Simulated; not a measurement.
Run report: W$_{5}$O, single-point calculation

System: W$_{5}$O (slab, 6 atoms in the cell).
Method: DFT, PBEsol, dispersion d3bj, plane waves, PAW, no spin polarisation.

The structure derives from an entry of the Crystallography Open Database. Figures and captions count atoms from 1; the log counts them from 0 in places.

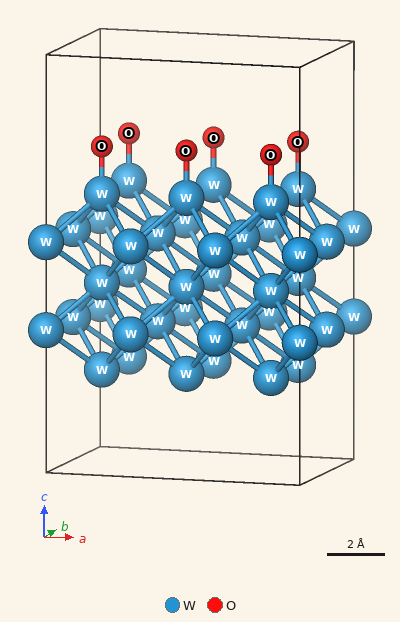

Figure 1. The structure (ball-and-stick view of the 3 × 2 repeat of the cell, with the vacuum cut short, seen slightly off an axis). An atom can appear more than once, as a periodic image.

**The input**
```yaml
crystal:
  lattice:
    - [3.1543602775, 0.0, 0.0]
    - [0.0, 3.1543602775, 0.0]
    - [0.0, 0.0, 25.308720555]
  atoms:
    - { symbol: W, position: [0.5, 0.5, 0.3358526158] }
    - { symbol: W, position: [0.0, 0.0, 0.3981702717] }
    - { symbol: W, position: [0.5, 0.5, 0.4594009439] }
    - { symbol: W, position: [0.0, 0.0, 0.5231091326] }
    - { symbol: W, position: [0.5, 0.5, 0.5857220508] }
    - { symbol: O, position: [0.5, 0.5, 0.6529029604] }
basis:
  ecutwfc: 420
kpoints:
  mp_grid: { grid: [9, 9, 1] }
hamiltonian:
  xc: pbesol
  dispersion: d3bj
scf:
  occupations: { method: gaussian, width: 0.1 }
output:
  forces: true
  eigenvalues: true
efield:
  axis: 3
  dipole_correction: true
  ramp_width: 0.04
```

Machine: 2 threads of Arm Neoverse V1, 24 GiB of memory available, shared host.

Command:
```bash
dft run input.yaml --threads 2 --pin off --max-ram 5120MiB --backend cpu --events-out ev --progress --plain --runs-dir out
```

**The program's output**
```
Engine: dft, aarch64-unknown-linux-gnu
Pseudopotentials: kind: paw
Pseudopotential: W, paw, valence charge 14, recommended cutoff 420 eV (normal), W.paw
Pseudopotential: O, paw, valence charge 6, recommended cutoff 420 eV (normal), O.paw
Functional definition: PBEsol
  exchange = pbesol_x
  correlation = pbesol_c
Crystal: 6 atoms, lattice volume = 251.821 Å³
Basis set: ecut = 420 eV, 4957 PW (Γ), exchange–correlation on 48×48×360 points (8 copies of the dense FFT grid, shifted against one another)
Bands: 46, of which v1, the nominal top of the filled ones, is band 38 counted from 1 (37 counted from 0)
Symmetry: 8 space group operations
Space group: P4mm (ITA 99), of the structure as read, at distance tolerance 6.3e-5 Å
k-points: 15 of 81
Non-local potential: W, projectors of the file, l = 0: 3, l = 1: 2, l = 2: 2, l = 3: 1
Non-local potential: O, projectors of the file, l = 0: 2, l = 1: 2, l = 2: 1
PAW form: soft (Blöchl's): semilocal exchange-correlation on the pseudo side does not see the compensation charge
PAW frozen core: W, regenerated for the run's functional, and the local potential with it (the file was generated under x = pbe(κ = 0.804, μ = 0.2195149727645171), c = pbe(β = 0.06672455060314922))
PAW frozen core: O, regenerated for the run's functional, and the local potential with it (the file was generated under x = pbe(κ = 0.804, μ = 0.2195149727645171), c = pbe(β = 0.06672455060314922))
PAW one-centre angular grid: W, 590 points (default); XC on 64 Gauss nodes
PAW one-centre angular grid: O, 110 points (default); XC on 64 Gauss nodes
Initial density: superposition of atomic densities (neutral atoms: chi_scale 0, normalization atom), corrected by the library's trained network
Initial wavefunctions: pseudopotential atomic-orbital guess
Functional: x = pbesol(κ = 0.804, μ = 0.12345679012345678), c = pbesol(β = 0.046)
SCF iter   1: F=—  HF=-51841.890284 eV  |F-HF|=—  |Δ(HF+E_count)|=         —  Δρ=1.55e-2  dr2=5.33e0  ethr=1.77e-3  p=-0.221 e·Å  D=-1.59e-1 V/Å  ΔV_dip=4.02 eV  dr2_dipole=2.26e0  V_vac-E_F(+/−)=8.33/4.32 eV  ⟨swp⟩=8.7  Hψ=3399  notcnv=0
efield: sawtooth ramp at fractional position 0.9744 (placed from the atoms, in the widest stretch of the axis that holds none; the zero of the levels goes with the place), width 0.0400; the density the first Hamiltonian is built on has a dipole p = -0.221 e·Å; the dipole correction subtracts the counter field D = -1.59e-1 V/Å, which shifts the + side's vacuum level by +4.02 eV against the − side's; the planar-averaged density in the ramp window peaks in size at 1.2e-5 e/Å³
preconditioner: auto → LDOS  [insulator: Δε(μ)=0.113 eV  Ē_g=5.467 eV  σ=0.100 eV  W_gap=0.52  n_scr=54 (ndim 8)  ℏωp=14.0 eV  f_vac=0.572  D(μ)=2.71/eV (n_scr^D=10)  ε∞_Penn≈7.6  β→1.0]
SCF iter   2: F=—  HF=-51842.977627 eV  |F-HF|=—  |Δ(HF+E_count)|=    1.09e0  Δρ=3.90e-2  dr2=1.74e1  ethr=1.77e-3  p=-0.027 e·Å  D=-1.97e-2 V/Å  ΔV_dip=0.50 eV  dr2_dipole=6.57e0  V_vac-E_F(+/−)=4.93/4.44 eV  ⟨swp⟩=4.2  Hψ=1584  notcnv=0  defer=27  recentre
SCF iter   3: F=—  HF=-51841.689890 eV  |F-HF|=—  |Δ(HF+E_count)|=    1.29e0  Δρ=4.36e-3  dr2=7.58e-1  ethr=1.77e-3  p=-0.181 e·Å  D=-1.30e-1 V/Å  ΔV_dip=3.28 eV  dr2_dipole=2.55e-1  V_vac-E_F(+/−)=7.62/4.33 eV  ⟨swp⟩=3.9  Hψ=1303  notcnv=0  defer=15
SCF iter   4: F=—  HF=-51841.792226 eV  |F-HF|=—  |Δ(HF+E_count)|=   1.02e-1  Δρ=1.37e-2  dr2=1.34e0  ethr=9.97e-4  p=-0.219 e·Å  D=-1.58e-1 V/Å  ΔV_dip=3.99 eV  dr2_dipole=1.05e-2  V_vac-E_F(+/−)=8.36/4.37 eV  ⟨swp⟩=2.9  Hψ=1156  notcnv=0  defer=26
SCF iter   5: F=—  HF=-51841.673261 eV  |F-HF|=—  |Δ(HF+E_count)|=   1.19e-1  Δρ=1.22e-3  dr2=9.71e-3  ethr=9.97e-4  p=-0.179 e·Å  D=-1.29e-1 V/Å  ΔV_dip=3.26 eV  dr2_dipole=4.60e-6  V_vac-E_F(+/−)=7.62/4.36 eV  ⟨swp⟩=2.3  Hψ=1025  notcnv=0  defer=23
SCF iter   6: F=—  HF=-51841.672945 eV  |F-HF|=—  |Δ(HF+E_count)|=   3.16e-4  Δρ=4.50e-4  dr2=9.48e-4  ethr=1.28e-5  p=-0.184 e·Å  D=-1.32e-1 V/Å  ΔV_dip=3.34 eV  dr2_dipole=4.45e-5  V_vac-E_F(+/−)=7.70/4.36 eV  ⟨swp⟩=2.6  Hψ=1056  notcnv=0  defer=22
SCF iter   7: F=—  HF=-51841.672917 eV  |F-HF|=—  |Δ(HF+E_count)|=   2.76e-5  Δρ=1.74e-4  dr2=1.11e-4  ethr=1.25e-6  p=-0.183 e·Å  D=-1.31e-1 V/Å  ΔV_dip=3.32 eV  dr2_dipole=1.62e-5  V_vac-E_F(+/−)=7.68/4.36 eV  ⟨swp⟩=2.0  Hψ=849  notcnv=0  defer=22
SCF iter   8: F=—  HF=-51841.672943 eV  |F-HF|=—  |Δ(HF+E_count)|=   2.54e-5  Δρ=5.31e-5  dr2=1.16e-5  ethr=1.46e-7  p=-0.182 e·Å  D=-1.31e-1 V/Å  ΔV_dip=3.31 eV  dr2_dipole=1.80e-7  V_vac-E_F(+/−)=7.67/4.36 eV  ⟨swp⟩=2.4  Hψ=1203  notcnv=0  defer=22
SCF iter   9: F=—  HF=-51841.673049 eV  |F-HF|=—  |Δ(HF+E_count)|=   1.06e-4  Δρ=2.14e-5  dr2=3.14e-6  ethr=1.53e-8  p=-0.182 e·Å  D=-1.31e-1 V/Å  ΔV_dip=3.31 eV  dr2_dipole=6.82e-8  V_vac-E_F(+/−)=7.67/4.36 eV  ⟨swp⟩=2.9  Hψ=1077  notcnv=0  defer=22
SCF iter  10: F=—  HF=-51841.673050 eV  |F-HF|=—  |Δ(HF+E_count)|=   9.26e-7  Δρ=6.91e-6  dr2=1.53e-7  ethr=4.13e-9  p=-0.182 e·Å  D=-1.31e-1 V/Å  ΔV_dip=3.31 eV  dr2_dipole=4.43e-9  V_vac-E_F(+/−)=7.67/4.36 eV  ⟨swp⟩=2.1  Hψ=937  notcnv=0  defer=22
SCF iter  11: F=-51841.673050 eV  HF=-51841.673050 eV  |F-HF|=2.62e-8  |Δ(HF+E_count)|=   2.62e-7  Δρ=2.68e-6  dr2=3.54e-8  ethr=1.32e-10  p=-0.182 e·Å  D=-1.31e-1 V/Å  ΔV_dip=3.31 eV  dr2_dipole=2.07e-9  V_vac-E_F(+/−)=7.67/4.36 eV  ⟨swp⟩=16.0  Hψ=3653  notcnv=0
SCF 1 converged in 11 iterations: F = -51841.673050 eV  dr2 = 3.54e-8
  greatest PAW one-centre occupation: 1.000 electrons in one spin orbital (limit 2), on the W atom at site 1 (counted from 0), in its partial waves of l = 0
```

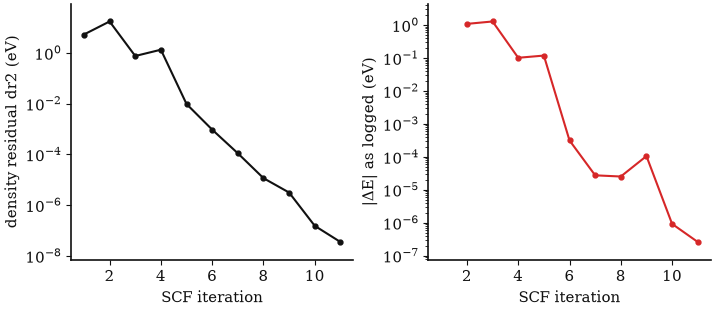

Figure 2. Convergence of the self-consistent field: density residual dr2 and size of the energy change against the SCF iteration. The residual comes down, with one marked jump up, by a factor of about 3, at step 2.

```
SCF converged after 11 iterations
Free energy (F): -51841.673050 eV
Harris-Foulkes:  -51841.673050 eV  (|F-HF|=2.62e-8)
Internal energy: -51841.650210 eV  (E = F + TS)
E sigma→0 (E₀):  -51841.661630 eV
Entropy (-TS):   -0.022840 eV (-3.807 meV/atom)
Fermi energy:    3.288507 eV
Dipole field:    D = -0.130827 V/Å  (p = -0.182066 e·Å, saw-weighted, corrected)
Work function:   Φ+ = 7.6731 eV   Φ− = 4.3620 eV
Levels:          The Fermi level and band energies are counted from a zero that moves with the ramp; work functions are not
--- Per-component energies (eV) ---
  E_band       = -1771.195309
  E_kinetic    = 2413.159132
  E_local      = -97880.837369  (includes V_loc(G=0)·N_el)
  E_nonlocal   = 67.301178
  E_hartree    = 47790.371126
  E_xc         = -1391.093320
  E_vxc        = -1276.245647  (∫ρ·V_xc dr)
  E_paw        = -42332.236651  (= ΣΔE_a)
  E_vpaw       = -670.639024  (= ΣTr[D̂ρ^β])
  E_aug_tail   = 0.002021  (compensation charges beyond the density's cutoff)
  E_efield     = 0.011910  (sawtooth field / dipole correction)
  E_vefield    = -4.690218  (∫n·V_field dr)
  E_ewald      = 39493.005224
  E_disp       = -2.477709  (pairwise vdW)
  E_core_change = 1.144249  (= ΣΔE_core)
  E_smearing   = -0.022840  (= −TS)
  E_closure    = 0.000000  (closes the sum)
  Σ components = -51841.673050   (vs F -51841.673050, Δ=0.00e0)
--- Forces (eV/Å), atoms counted from 1 ---
  atom   1  W      0.00000000     0.00000000     1.93696674
  atom   2  W     -0.00000000     0.00000000    -1.72667376
  atom   3  W     -0.00000000     0.00000000     0.01002558
  atom   4  W      0.00000000     0.00000000    -0.06847130
  atom   5  W      0.00000000     0.00000000    -0.12838026
  atom   6  O      0.00000000     0.00000000    -0.02337934
  max |Σ_I F_I| component: 8.77e-5 eV/Å
--- Band table (eV; the first three rows and the last of 15) ---
  k-point 0: bands = ["-70.8787", "-70.5932", "-70.5471", "-70.3492", "-70.2305", "-35.6448", "-35.0762", "-35.0762", "-35.0678", "-34.9786", "-34.9633", "-34.9633", "-34.6858", "-34.6858", "-34.5610", "-34.3491", "-34.3491", "-34.2484", "-34.1873", "-34.1873", "-14.4263", "-5.4602", "-3.5818", "-2.0783", "-2.0248", "-1.5811", "-1.1404", "-0.8407", "-0.0626", "-0.0626", "0.3032", "0.8698", "2.3125", "2.3125", "2.6154", "2.8242", "2.8242", "2.9854", "3.0561", "3.6707", "3.9525", "3.9525", "4.8892", "5.1148", "5.7410", "5.7410"]
  k-point 1: bands = ["-70.8770", "-70.5882", "-70.5451", "-70.3517", "-70.2314", "-35.6489", "-35.1255", "-35.1104", "-35.0581", "-35.0343", "-34.9468", "-34.8906", "-34.7677", "-34.6802", "-34.4723", "-34.4091", "-34.3587", "-34.2232", "-34.2081", "-34.2011", "-14.4075", "-5.1843", "-3.3920", "-1.9617", "-1.8051", "-1.5143", "-1.0493", "-0.7057", "-0.2480", "-0.0658", "0.4368", "0.8607", "1.9923", "2.0222", "2.0803", "2.6932", "2.9609", "3.2429", "3.3321", "3.4307", "4.2501", "4.2592", "4.8679", "4.9011", "5.4104", "5.9936"]
  k-point 2: bands = ["-70.8726", "-70.5753", "-70.5394", "-70.3589", "-70.2337", "-35.6623", "-35.2517", "-35.1670", "-35.0985", "-35.0139", "-34.9075", "-34.8952", "-34.7949", "-34.6642", "-34.4543", "-34.4224", "-34.3877", "-34.2660", "-34.2500", "-34.1777", "-14.3594", "-4.4196", "-2.9557", "-1.7469", "-1.5267", "-1.2581", "-1.0440", "-0.5228", "-0.2938", "-0.0879", "0.9036", "1.2669", "1.3756", "1.5337", "1.8640", "2.4685", "2.5336", "3.0192", "3.7376", "3.9799", "4.3163", "4.5112", "4.6689", "4.6850", "4.9633", "5.9691"]
  k-point 14: bands = ["-70.8556", "-70.5429", "-70.5121", "-70.3696", "-70.2289", "-35.5738", "-35.4128", "-35.3903", "-35.2535", "-35.2468", "-34.9662", "-34.9034", "-34.8843", "-34.7459", "-34.5880", "-34.4987", "-34.4696", "-34.4256", "-34.2482", "-34.2316", "-14.1388", "-2.2643", "-1.9676", "-1.3473", "-1.3282", "-1.0486", "-0.2252", "-0.0067", "0.1538", "0.3085", "0.4657", "0.7003", "0.9664", "1.3339", "1.4341", "2.6577", "2.7271", "4.9657", "5.0008", "5.2117", "5.8170", "6.0762", "6.1153", "6.5727", "6.6307", "6.7879"]
```

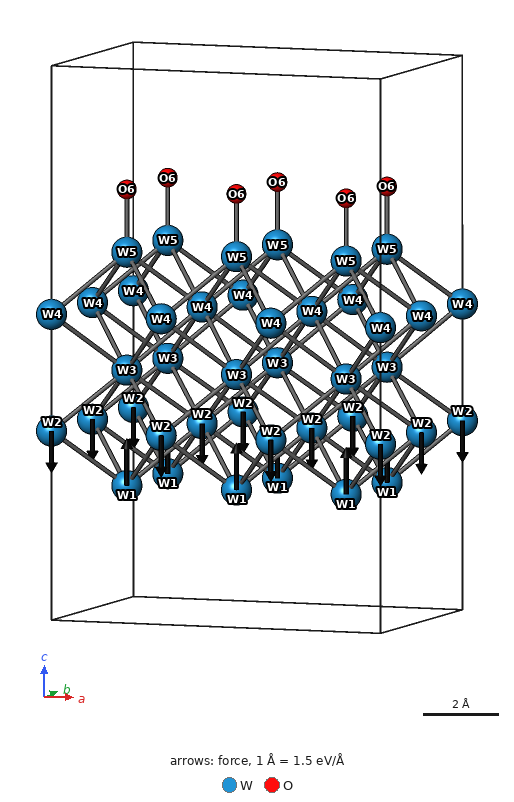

Figure 3. Forces on the atoms as black arrows (ball-and-stick view of the 3 × 2 repeat of the cell, with the vacuum cut short, seen slightly off an axis; atoms are numbered from 1 in the order of the input); the smallest are left out. The largest act on W1 (1.94 eV/Å); W2 (1.73 eV/Å). The geometry is not a stationary point of this energy.

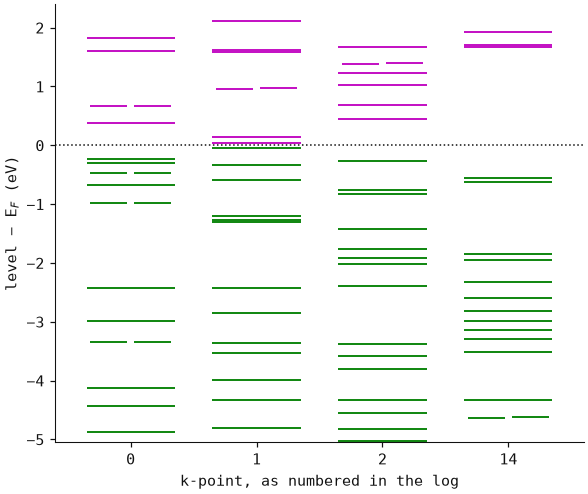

Figure 4. Kohn–Sham levels near the Fermi level (dotted) at the few k-points that the log prints; levels within 0.02 eV of each other stand side by side. The system is metallic on the full mesh.

**Results in brief**

- outcome: converged
- electrons treated: 76
- free energy: −51841.6730 eV
- Fermi energy: 3.289 eV
- gap on the k-point mesh: none (metallic)
- largest force (length of the vector): 1.937 eV/Å
- wall time: 10 s (CPU time 20 s)
- peak memory: 0.49 GiB

**Remarks**

Settings chosen away from the usual ones: hamiltonian.dispersion set to d3bj. Spin–orbit coupling is left out, which matters for W.
